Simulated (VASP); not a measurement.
# MnAs: structure and properties in VASP, part 3 of 3

How well does PBE + D3(BJ) + U reproduce what experiment finds for MnAs? The cell is relaxed first, and properties follow on it. The start is a cell from a database of measured crystal structures.

VASP 6.6.1, plane waves and PAW; the level of theory is named at each step.

Still holding for the runs below: The magnetic order is the lowest of the few collinear ones that converged above; longer or canted patterns were not tried. A U on the itinerant d states of such a compound is hard to justify; it moves the bands at the Fermi level and favours large moments.

So far, moment of the cell, from the last line of the log (μB): step 2 (magnetic order: ferromagnetic) 7.70; step 8 (full relaxation (PBE + D3(BJ) + U)) 7.99; step 9 (second relaxation) 7.99; step 12 (total and projected DOS (PBE + D3(BJ) + U)) 7.98. The relaxed cell has a = 3.762, c = 5.972 Å (conventional setting).

The database entry behind the starting cell differs from later determinations by our own check (0.1 to 0.3 % short, probably kX units), so it need not match the best structure at ambient conditions.

### Step 13. Independent-particle dielectric function (PBE + D3(BJ) + U) (continued)

These are independent-particle spectra without excitons or local fields, and fine structure depends on the mesh and on CSHIFT. The intraband (Drude) part is not in this spectrum.

This step gave:

| Quantity | Value |
| --- | --- |
| SCF cycles | 16 |
| bands | 50 |
| energy at zero smearing | -26.28 eV |
| Fermi energy | 6.314 eV |
| pressure | -0.2344 GPa |
| moment of the cell, from the last line of the log | 7.939 μB |

The imaginary dielectric function has structure finer than the step of the table below, so its rows give means over 1 eV, whole bins alone (the curve runs from 0 to 25.0 eV). Peaks (eV: height): xx 0.8: 26.0, 1.6: 21.3; zz 0.8: 89.9.

The imaginary dielectric function by photon energy; means over each step:

```csv
photon energy (eV),xx,zz
1,19.4,41.2
2,14.0,12.4
3,9.36,12.3
4,7.76,8.39
5,8.58,7.63
6,7.71,6.41
7,4.58,3.94
8,3.56,3.81
9,3.23,2.54
10,2.55,2.68
11,1.80,1.96
12,1.44,1.52
13,1.14,1.14
14,0.755,0.872
15,0.588,0.658
16,0.465,0.515
17,0.397,0.402
18,0.348,0.371
19,0.318,0.291
20,0.293,0.259
21,0.271,0.262
22,0.234,0.241
23,0.212,0.182
24,0.203,0.206
```

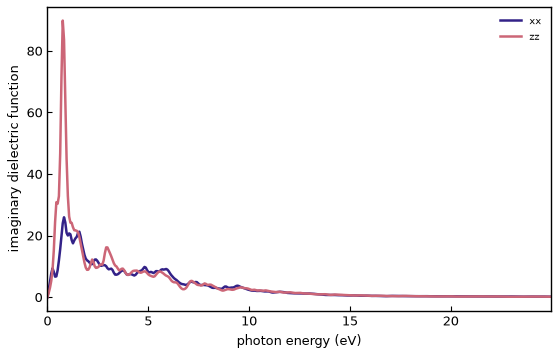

Imaginary dielectric function against photon energy.

The real dielectric function by photon energy:

```csv
photon energy (eV),xx,zz
0,35.3,56.6
1,16.0,-13.2
2,3.86,2.09
3,2.41,1.91
4,2.66,0.640
5,0.851,-0.863
6,-2.32,-2.78
7,-0.534,0.588
8,-1.74,-1.42
9,-0.921,-0.864
10,-1.70,-1.40
11,-1.29,-1.24
12,-1.01,-0.920
13,-0.809,-0.882
14,-0.577,-0.618
15,-0.348,-0.456
16,-0.190,-0.272
17,0.0297,-0.0893
18,0.104,0.0136
19,0.177,0.123
20,0.277,0.237
21,0.338,0.326
22,0.391,0.364
23,0.422,0.420
24,0.462,0.451
```

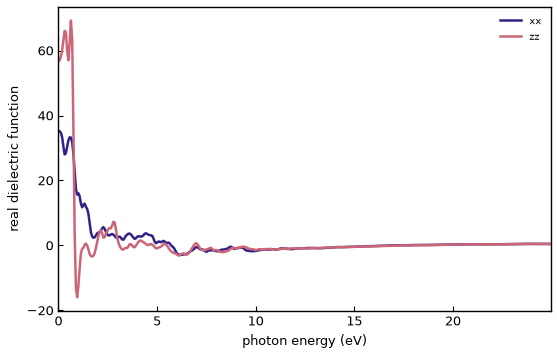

Real dielectric function against photon energy.

### Step 14. Electric field gradients (PBE + D3(BJ) + U)

Field gradients probe how far the charge around each nucleus departs from cubic symmetry; LASPH keeps the non-spherical terms inside the spheres.

INCAR reads:

```
SYSTEM = MnAs
PREC = Accurate
ENCUT = 400
EDIFF = 1E-07
NELM = 100
ISMEAR = 0
SIGMA = 0.05
LREAL = .FALSE.
ALGO = Normal
GGA = PE
IVDW = 12
NBANDS = 31
ISPIN = 2
MAGMOM = 4.131 4.131 -0.197 -0.197
LDAU = .TRUE.
LDAUTYPE = 2
LDAUL = 2 -1
LDAUU = 3 0
LDAUJ = 0 0
LDAUPRINT = 1
LASPH = .TRUE.
LMAXMIX = 4
LORBIT = 11
LWAVE = .FALSE.
LCHARG = .FALSE.
KPAR = 8
LEFG = .TRUE.
```

POSCAR reads:

```
MnAs
1.0
    3.7616646200      0.0000000000      0.0000000000
   -1.8808323100      3.2576971214      0.0000000000
    0.0000000000      0.0000000000      5.9717972768
Mn As
2 2
Direct
    0.0000000000      0.0000000000      0.0000000000
    0.0000000000      0.0000000000      0.5000000000
    0.3333333333      0.6666666667      0.2500000000
    0.6666666667      0.3333333333      0.7500000000
```

KPOINTS reads:

```
Automatic mesh
0
Gamma
6 6 4
0 0 0
```

PAW data sets: Mn_pv and As (PBE family, release 64).

On the command line:

```sh
$ mpirun -np 8 vasp_std
```

Run time: 15 s. Hardware: 8 MPI ranks of AMD EPYC 7R43, shared host; peak memory 1.8 GiB; 1.9 min of CPU time.

Numbers from this step:

| Property | Result |
| --- | --- |
| SCF cycles | 18 |
| bands | 31 |
| irreducible k-points | 21 |
| free energy (TOTEN) | -26.25 eV |
| energy at zero smearing | -26.25 eV |
| Fermi energy | 6.266 eV |
| pressure | -0.01386 GPa |
| moment of the cell, from the last line of the log | 7.993 μB |

Electric field gradients, by row:

```csv
atom,Vxx (V/Å²),Vyy (V/Å²),Vzz (V/Å²),asymmetry
Mn1,5.377,5.367,-10.74,0.001
Mn2,5.377,5.367,-10.74,0.001
As3,0.512,0.511,-1.023,0.001
As4,0.512,0.511,-1.023,0.001
```

The largest gradient, -10.74 V/Å², sits on Mn1 and like sites; times the quadrupole moment of a nucleus that has one, it gives the coupling that NMR and NQR see.

### Step 15. Summary of results

| Item | Value |
| --- | --- |
| relaxed volume | 18.30 Å³/atom |
| relaxed conventional cell a, b, c | 3.762, 3.762, 5.972 Å; angles 90.0, 90.0, 120.0° |
| space group after relaxing, within 0.02 Å | P6_3/mmc (No. 194) |
| moment of the cell (9×9×5 mesh) | 7.98 μB |
| largest site moment (9×9×5 mesh) | 4.13 μB on Mn1 |
| band gap | none, a metal |
| DOS at the Fermi level | 0.977 states/eV/cell |
| largest field gradient Vzz | -10.74 V/Å² on Mn1 |

What this shows: With PBE + D3(BJ) + U, MnAs relaxes to 18.30 Å³/atom in space group P6_3/mmc, comes out as a metal and keeps moments of up to 4.13 μB (9×9×5 mesh). Against the listed cell the volume lies +7.9 % (a +1.4 %, c +4.9 %). Bands along the symmetry lines (PBE + D3(BJ) + U), spin up: Of the bands kept, 5 cross the Fermi level on this path. Bands along the symmetry lines (PBE + D3(BJ) + U), spin down: Of the bands kept, 4 cross the Fermi level on this path. Spin-orbit coupling is left out; it would split some degenerate bands. The k-sampling is coarse for a metal, so the Fermi level, moments, pressures and the shape of the cell carry errors. Only a few collinear orders were tried, on the cell as listed. In such a metal, moments, volume and the states at the Fermi level hinge on the chosen U. No search among competing phases was made, and a listed structure need not be the one stable at ambient conditions. All values are for a static lattice at zero temperature.

Calculation against experiment:

| quantity | measured | PBE with D3(BJ), DFT+U |
| --- | --- | --- |
| lattice constant a (Å) | 3.72132 | 3.762 (+1.1 %) |
| lattice constant c (Å) | 5.70548 | 5.972 (+4.7 %) |
| moment of Mn (spin moment of the cell, by atom) (μB) | 3.4 | 3.99 (+17.3 %) |

Measured values from pmc:11337163 (2024) and arxiv:2408.07781 (2024).

**Verdict.** The lattice constant a is off by +1.1 %. The lattice constant c is off by +4.7 %. The moment of Mn is off by +17.3 %. Zero-point motion and thermal expansion (measured at up to 298 K) are not in the computed lattice constants.

[Lines on the potential files, build, host, timing and source positions are cut from VASP's logs without a mark.]

[Logs are printed without paths, hosts, clocks, repeated set-up lines and the standing remarks that a program may print on its own settings, such as how far it seeks lower states.]

[Hosts, paths, dates, database ids (printed as entryN), source tags and the programs' standing remarks are cut or masked in the printed files.]

[A measured line is paired with the nearest computed mode of its activity, which favours agreement.]

[In band tables of VASP the shares of atoms and orbitals are scaled to a sum of 1 inside the atoms' spheres.]
